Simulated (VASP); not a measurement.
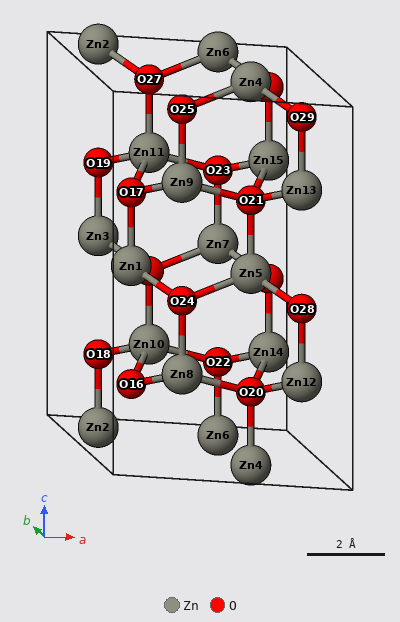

The input geometry (ball-and-stick view of the cell of the calculation, seen slightly off an axis; atoms are numbered from 1 in the order of the input). An atom can appear more than once, as a periodic image. Near neighbours in the periodic cell (some may lie outside the picture): Zn has 4 O at 1.97 to 1.99 Å; O has 3 Zn at 1.97 to 1.99 Å; O has 4 Zn at 1.97 to 1.99 Å.

# Single-point calculation, with input and output: Zn15O16 (part 1 of 5)

The run: single-point calculation of Zn15O16 (defect cell, 31 atoms in the cell). Method and program: Kohn-Sham DFT of a periodic cell, PBEsol, VASP PAW PBE potentials, recommended, spin-polarised (VASP 6.6.1).

The structure derives from an entry of the Crystallography Open Database.

OSZICAR:
```
N       E                     dE             d eps       ncg     rms          rms(c)
DAV:   1     0.351395637253E+04    0.35140E+04   -0.11104E+05  3984   0.216E+03
DAV:   2     0.644752485201E+03   -0.28692E+04   -0.27146E+04  3984   0.597E+02
DAV:   3    -0.830371873935E+02   -0.72779E+03   -0.69736E+03  4122   0.250E+02
DAV:   4    -0.167425611004E+03   -0.84388E+02   -0.82437E+02  4512   0.905E+01
DAV:   5    -0.169484596393E+03   -0.20590E+01   -0.20463E+01  4432   0.149E+01    0.387E+01
DAV:   6    -0.146922701449E+03    0.22562E+02   -0.75198E+01  6782   0.872E+01    0.268E+01
DAV:   7    -0.149406565305E+03   -0.24839E+01   -0.42820E+01  5184   0.309E+01    0.189E+01
DAV:   8    -0.149381603211E+03    0.24962E-01   -0.23932E+01  5648   0.317E+01    0.133E+01
DAV:   9    -0.148687523426E+03    0.69408E+00   -0.49666E+00  5784   0.114E+01    0.688E+00
DAV:  10    -0.148029342268E+03    0.65818E+00   -0.14139E+00  6544   0.100E+01    0.331E+00
DAV:  11    -0.147942903189E+03    0.86439E-01   -0.66939E-01  5592   0.391E+00    0.230E+00
DAV:  12    -0.147925509470E+03    0.17394E-01   -0.92381E-02  4992   0.250E+00    0.210E+00
DAV:  13    -0.147916918257E+03    0.85912E-02   -0.27139E-02  4464   0.834E-01    0.203E+00
DAV:  14    -0.147885961017E+03    0.30957E-01   -0.86639E-03  5288   0.201E+00    0.181E+00
DAV:  15    -0.147812890514E+03    0.73071E-01   -0.71769E-02  7008   0.352E+00    0.919E-01
DAV:  16    -0.147813883126E+03   -0.99261E-03   -0.57500E-02  5360   0.165E+00    0.646E-01
DAV:  17    -0.147816572352E+03   -0.26892E-02   -0.23254E-02  5392   0.129E+00    0.119E+00
DAV:  18    -0.147818320662E+03   -0.17483E-02   -0.74372E-03  4448   0.429E-01    0.146E+00
DAV:  19    -0.147811221307E+03    0.70994E-02   -0.45640E-03  5328   0.564E-01    0.551E-01
DAV:  20    -0.147810734311E+03    0.48700E-03   -0.18663E-03  5168   0.763E-01    0.359E-01
DAV:  21    -0.147809623701E+03    0.11106E-02   -0.51766E-03  5448   0.124E+00    0.198E-01
DAV:  22    -0.147810368424E+03   -0.74472E-03   -0.26572E-03  5488   0.332E-01    0.315E-01
DAV:  23    -0.147809871087E+03    0.49734E-03   -0.12227E-03  5048   0.346E-01    0.134E-01
DAV:  24    -0.147809987527E+03   -0.11644E-03   -0.90855E-04  6560   0.391E-01    0.246E-01
DAV:  25    -0.147809749540E+03    0.23799E-03   -0.51053E-04  5272   0.240E-01    0.456E-02
DAV:  26    -0.147809805896E+03   -0.56356E-04   -0.12648E-04  5312   0.646E-02    0.676E-02
DAV:  27    -0.147809790934E+03    0.14961E-04   -0.55737E-05  3560   0.659E-02    0.313E-02
DAV:  28    -0.147809787560E+03    0.33749E-05   -0.22359E-05  2920   0.458E-02
   1 F= -.14780979E+03 E0= -.14780416E+03  d E =-.112491E-01  mag=    -0.0000
```

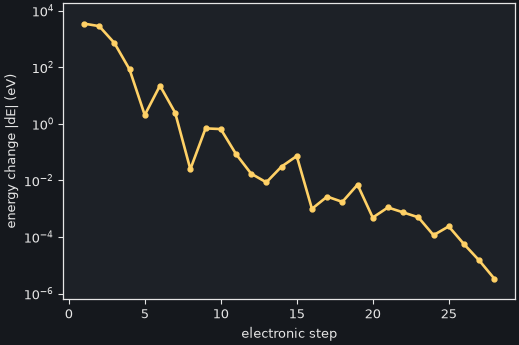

Convergence of the self-consistent field: energy change |dE| against the electronic step. It takes 28 electronic steps. The density is held fixed in the first few steps, and dE rises again when its update begins.

Parts of OUTCAR:
```
EDIFF = 1E-5
   ENCUT = 450
   GGA = PS
   ISIF = 2
   ISMEAR = 0
   ISPIN = 2
   LASPH = True
   LORBIT = 11
   LREAL = Auto
   NELM = 120
   NUPDOWN = 0
   PREC = Accurate

 ion  position               nearest neighbor table
   1  0.167  0.333  0.500-  24 1.97  26 1.97  28 1.97  17 1.99
   2  0.167  0.833  0.000-  27 1.97  25 1.97  31 1.97  18 1.99
   3  0.167  0.833  0.500-  26 1.97  24 1.97  30 1.97  19 1.99
   4  0.667  0.333  0.000-  29 1.97  31 1.97  25 1.97  20 1.99
   5  0.667  0.333  0.500-  28 1.97  30 1.97  24 1.97  21 1.99
   6  0.667  0.833  0.000-  31 1.97  29 1.97  27 1.97  22 1.99
   7  0.667  0.833  0.500-  30 1.97  28 1.97  26 1.97  23 1.99
   8  0.333  0.167  0.250-  16 1.97  18 1.97  20 1.97  24 1.99
   9  0.333  0.167  0.750-  17 1.97  19 1.97  21 1.97  25 1.99
  10  0.333  0.667  0.250-  18 1.97  16 1.97  22 1.97  26 1.99
  11  0.333  0.667  0.750-  19 1.97  17 1.97  23 1.97  27 1.99
  12  0.833  0.167  0.250-  20 1.97  22 1.97  16 1.97  28 1.99
  13  0.833  0.167  0.750-  21 1.97  23 1.97  17 1.97  29 1.99
  14  0.833  0.667  0.250-  22 1.97  20 1.97  18 1.97  30 1.99
  15  0.833  0.667  0.750-  23 1.97  21 1.97  19 1.97  31 1.99
  16  0.167  0.333  0.191-   8 1.97  10 1.97  12 1.97
  17  0.167  0.333  0.691-   9 1.97  11 1.97  13 1.97   1 1.99
  18  0.167  0.833  0.191-  10 1.97   8 1.97  14 1.97   2 1.99
  19  0.167  0.833  0.691-  11 1.97   9 1.97  15 1.97   3 1.99
  20  0.667  0.333  0.191-  12 1.97  14 1.97   8 1.97   4 1.99
  21  0.667  0.333  0.691-  13 1.97  15 1.97   9 1.97   5 1.99
  22  0.667  0.833  0.191-  14 1.97  12 1.97  10 1.97   6 1.99
  23  0.667  0.833  0.691-  15 1.97  13 1.97  11 1.97   7 1.99
  24  0.333  0.167  0.441-   1 1.97   3 1.97   5 1.97   8 1.99
  25  0.333  0.167  0.941-   2 1.97   4 1.97   9 1.99
  26  0.333  0.667  0.441-   3 1.97   1 1.97   7 1.97  10 1.99
  27  0.333  0.667  0.941-   2 1.97   6 1.97  11 1.99
  28  0.833  0.167  0.441-   5 1.97   7 1.97   1 1.97  12 1.99
  29  0.833  0.167  0.941-   4 1.97   6 1.97  13 1.99
  30  0.833  0.667  0.441-   7 1.97   5 1.97   3 1.97  14 1.99
  31  0.833  0.667  0.941-   6 1.97   4 1.97   2 1.97  15 1.99

  LATTYP: Found a hexagonal cell.
 ALAT       =     6.4988000000
 C/A-ratio  =     1.6014648858

  Lattice vectors:

 A1 = (   6.4988000000,   0.0000000000,   0.0000000000)
 A2 = (  -3.2494000000,   5.6281258941,   0.0000000000)
 A3 = (   0.0000000000,   0.0000000000,  10.4076000000)

Analysis of symmetry for initial positions (statically):
=====================================================================
 Subroutine PRICEL returns:
 Original cell was already a primitive cell.

 Routine SETGRP: Setting up the symmetry group for a
 hexagonal supercell.

 Subroutine GETGRP returns: Found  6 space group operations
 (whereof  2 operations were pure point group operations)
 out of a pool of 24 trial point group operations.

The static configuration has the point symmetry C_1h.
 The point group associated with its full space group is C_3v.

Analysis of symmetry for dynamics (positions and initial velocities):
=====================================================================
 Subroutine PRICEL returns:
 Original cell was already a primitive cell.

 Routine SETGRP: Setting up the symmetry group for a
 hexagonal supercell.

 Subroutine GETGRP returns: Found  6 space group operations
 (whereof  2 operations were pure point group operations)
 out of a pool of 24 trial point group operations.

The dynamic configuration has the point symmetry C_1h.
 The point group associated with its full space group is C_3v.

Analysis of structural, dynamic, and magnetic symmetry:
=====================================================================
 Subroutine PRICEL returns:
 Original cell was already a primitive cell.

 Routine SETGRP: Setting up the symmetry group for a
 hexagonal supercell.

 Subroutine GETGRP returns: Found  6 space group operations
 (whereof  2 operations were pure point group operations)
 out of a pool of 24 trial point group operations.

The overall configuration has the point symmetry C_1h.
 The point group associated with its full space group is C_3v.

 Subroutine INISYM returns: Found  6 space group operations
 (whereof  2 operations are pure point group operations),
 and found     1 'primitive' translations

----------------------------------------------------------------------------------------

                                     Primitive cell

  volume of cell :     380.6690

  direct lattice vectors                    reciprocal lattice vectors
     6.498800000  0.000000000  0.000000000     0.153874561  0.088839519  0.000000000
    -3.249400000  5.628125894  0.000000000     0.000000000  0.177679039  0.000000000
     0.000000000  0.000000000 10.407600000     0.000000000  0.000000000  0.096083631

  length of vectors
     6.498800000  6.498800000 10.407600000     0.177679039  0.177679039  0.096083631

  position of ions in fractional coordinates (direct lattice)
     0.166666667  0.333333333  0.500000000
     0.166666667  0.833333333  0.000000000
     0.166666667  0.833333333  0.500000000
     0.666666667  0.333333333  0.000000000
     0.666666667  0.333333333  0.500000000
     0.666666667  0.833333333  0.000000000
     0.666666667  0.833333333  0.500000000
     0.333333333  0.166666667  0.250000000
     0.333333333  0.166666667  0.750000000
     0.333333333  0.666666667  0.250000000
     0.333333333  0.666666667  0.750000000
     0.833333333  0.166666667  0.250000000
     0.833333333  0.166666667  0.750000000
     0.833333333  0.666666667  0.250000000
     0.833333333  0.666666667  0.750000000
     0.166666667  0.333333333  0.191050000
     0.166666667  0.333333333  0.691050000
     0.166666667  0.833333333  0.191050000
     0.166666667  0.833333333  0.691050000
     0.666666667  0.333333333  0.191050000
     0.666666667  0.333333333  0.691050000
     0.666666667  0.833333333  0.191050000
     0.666666667  0.833333333  0.691050000
     0.333333333  0.166666667  0.441050000
     0.333333333  0.166666667  0.941050000
     0.333333333  0.666666667  0.441050000
     0.333333333  0.666666667  0.941050000
     0.833333333  0.166666667  0.441050000
     0.833333333  0.166666667  0.941050000
     0.833333333  0.666666667  0.441050000
     0.833333333  0.666666667  0.941050000

  ion indices of the primitive-cell ions
   primitive index   ion index
                 1           1
                 2           2
                 3           3
                 4           4
                 5           5
                 6           6
                 7           7
                 8           8
                 9           9
                10          10
                11          11
                12          12
                13          13
                14          14
                15          15
                16          16
                17          17
                18          18
                19          19
                20          20
                21          21
                22          22
                23          23
                24          24
                25          25
                26          26
                27          27
                28          28
                29          29
                30          30
                31          31

----------------------------------------------------------------------------------------

 KPOINTS: k-points

Automatic generation of k-mesh.
 Grid dimensions read from file:
 generate k-points for:    3    3    2

 Generating k-lattice:

  Cartesian coordinates                     Fractional coordinates (reciprocal lattice)
     0.051291520  0.029613173  0.000000000     0.333333333  0.000000000  0.000000000
     0.000000000  0.059226346  0.000000000     0.000000000  0.333333333  0.000000000
     0.000000000  0.000000000  0.048041816     0.000000000  0.000000000  0.500000000

  Length of vectors
     0.059226346  0.059226346  0.048041816

  Shift w.r.t. Gamma in fractional coordinates (k-lattice)
     0.000000000  0.000000000  0.000000000

 Subroutine IBZKPT returns following result:
 ===========================================

 Found      6 irreducible k-points:

 Following reciprocal coordinates:
            Coordinates               Weight
  0.000000  0.000000  0.000000      1.000000
  0.333333  0.000000  0.000000      6.000000
  0.333333  0.333333  0.000000      2.000000
  0.000000  0.000000  0.500000      1.000000
  0.333333  0.000000  0.500000      6.000000
  0.333333  0.333333  0.500000      2.000000
   k-points           NKPTS =      6   k-points in BZ     NKDIM =      6   number of bands    NBANDS=    166
   number of dos      NEDOS =    301   number of ions     NIONS =     31
   total plane-waves  NPLWV = 165888
   dimension x,y,z NGX =    48 NGY =   48 NGZ =   72
   dimension x,y,z NGXF=    96 NGYF=   96 NGZF=  144
   ions per type =              15  16
   NGX,Y,Z   is equivalent  to a cutoff of  12.28, 12.28, 11.50 a.u.
   NGXF,Y,Z  is equivalent  to a cutoff of  24.56, 24.56, 23.00 a.u.
 SYSTEM =  unknown system
   PREC   = accura    normal or accurate (medium, high low for compatibility)
   ISTART =      0    job   : 0-new  1-cont  2-samecut
   ICHARG =      2    charge: 1-file 2-atom 10-const
   ISPIN  =      2    spin polarized calculation?
   LNONCOLLINEAR =      F non collinear calculations
   LSORBIT =      F    spin-orbit coupling
   LASPH  =      T    aspherical Exc in radial PAW
   ENCUT  =  450.0 eV  33.07 Ry    5.75 a.u.  11.24 11.24 18.00*2*pi/ulx,y,z
   NELM   =    120;   NELMIN=  2; NELMDL= -5     # of ELM steps
   EDIFF  = 0.1E-04   stopping-criterion for ELM
   LREAL  =      T    real-space projection
   EDIFFG = 0.1E-03   stopping-criterion for IOM
   NSW    =      0    number of steps for IOM
   IBRION =     -1    ionic relax: 0-MD 1-quasi-New 2-CG
   NFREE  =      0    steps in history (QN), initial steepest desc. (CG)
   ISIF   =      2    stress and relaxation
   ISYM   =      2    0-nonsym 1-usesym 2-fastsym
   POTIM  = 0.5000    time-step for ionic-motion
   TEBEG  =    0.0;   TEEND  =   0.0 temperature during run
   PSTRESS=    0.0 pullay stress
   NELECT =     276.0000    total number of electrons
   NUPDOWN=       0.0000    fix difference up-down
   EMIN   =  10.00;   EMAX   =-10.00  energy-range for DOS
   EFERMI =   0.00;   METHOD = LEGACY
   ISMEAR =     0;   SIGMA  =   0.03  broadening in eV -4-tet -1-fermi 0-gaus
   EFERMI_NEDOS =   21; number of points for ismear=-14 and -15
   IALGO  =     38    algorithm
   IMIX   =      4    mixing-type and parameters
     AMIX     =   0.40;   BMIX     =  1.00
     AMIX_MAG =   1.60;   BMIX_MAG =  1.00
  volume/ion in A,a.u.               =      12.28        82.87
  Fermi-wavevector in a.u.,A,eV,Ry     =   1.470715  2.779249 29.429457  2.163004
  Thomas-Fermi vector in A             =   2.585939
   LORBIT       =     11    0 simple, 1 ext, 2 COOP (PROOUT), +10 PAW based schemes
   GGA     = PS    functional components
   LHFCALC =     F    Hartree Fock is set to
   AEXX    =    0.0000 exact exchange contribution
   IVDW    =     0    specifies the selected vdW correction
   LEPSILON=     F    determine dielectric tensor
   LRPA    =     F    only Hartree local field effects (RPA)
 spin polarized calculation
 Gauss-broadening in eV      SIGMA  =   0.03
  energy-cutoff  :      450.00
  volume of cell :      380.67
 maximum number of plane-waves:      8305
 NGX is ok and might be reduce to    48
   NGX = 23   NGY = 23   NGZ = 37

 number of electron     276.0000548 magnetization       0.0000397

 number of electron     276.0000548 magnetization      -0.0000106

 Free energy of the ion-electron system (eV)
  ---------------------------------------------------
  ext. energy  EPLUGINS =         0.00000000
  ---------------------------------------------------
  free energy    TOTEN  =      -147.80978756 eV

  energy without entropy =     -147.79853843  energy(sigma->0) =     -147.80416299

 E-fermi :   0.5324     XC(G=0): -10.9385     alpha+bet : -7.6084

 val. band max:        0.5206218313   @ k =   0.3333   0.0000   0.0000
 cond. band min:       0.5496477936   @ k =   0.3333   0.0000   0.5000
 fundamental gap:      0.0290259622
 Fermi energy:         0.5333425573

 spin component 1

 k-point     1 :       0.0000    0.0000    0.0000
  band No.  band energies     occupation
      1     -17.4346      1.00000
      2     -17.0886      1.00000
      3     -16.9809      1.00000
      4     -16.7981      1.00000
      5     -16.7981      1.00000
      6     -16.7687      1.00000
      7     -16.7117      1.00000
      8     -16.6868      1.00000
      9     -16.6868      1.00000
     10     -16.6310      1.00000
     11     -16.5953      1.00000
     12     -16.5953      1.00000
     13     -15.9840      1.00000
     14     -15.7607      1.00000
     15     -15.7607      1.00000
     16     -15.5177      1.00000
     17      -5.6228      1.00000
     18      -5.5718      1.00000
     19      -5.5718      1.00000
     20      -5.5537      1.00000
     21      -5.5537      1.00000
     22      -5.4993      1.00000
     23      -5.3533      1.00000
     24      -5.3146      1.00000
     25      -5.2805      1.00000
     26      -5.2305      1.00000
     27      -5.2305      1.00000
     28      -5.2088      1.00000
     29      -5.2088      1.00000
     30      -5.1256      1.00000
     31      -5.1256      1.00000
     32      -5.0946      1.00000
     33      -5.0946      1.00000
     34      -5.0279      1.00000
     35      -4.9877      1.00000
     36      -4.9877      1.00000
     37      -4.9704      1.00000
     38      -4.9017      1.00000
     39      -4.8667      1.00000
     40      -4.8667      1.00000
     41      -4.7767      1.00000
     42      -4.7767      1.00000
     43      -4.6656      1.00000
     44      -4.6563      1.00000
     45      -4.6506      1.00000
     46      -4.6402      1.00000
     47      -4.6402      1.00000
     48      -4.5896      1.00000
     49      -4.5896      1.00000
     50      -4.5896      1.00000
     51      -4.5518      1.00000
     52      -4.5518      1.00000
     53      -4.5048      1.00000
     54      -4.5048      1.00000
     55      -4.4313      1.00000
     56      -4.3922      1.00000
     57      -4.3922      1.00000
     58      -4.3493      1.00000
     59      -4.2755      1.00000
     60      -4.2755      1.00000
     61      -4.2708      1.00000
     62      -3.9975      1.00000
```

The PBEsol single point behind this (31 atoms in its input) took 7.8 min of wall time on 4 MPI ranks of Intel Xeon 6975P-C (Granite Rapids). Command: `mpirun -np 4 vasp_std > vasp.out`. The host was shared with other jobs.
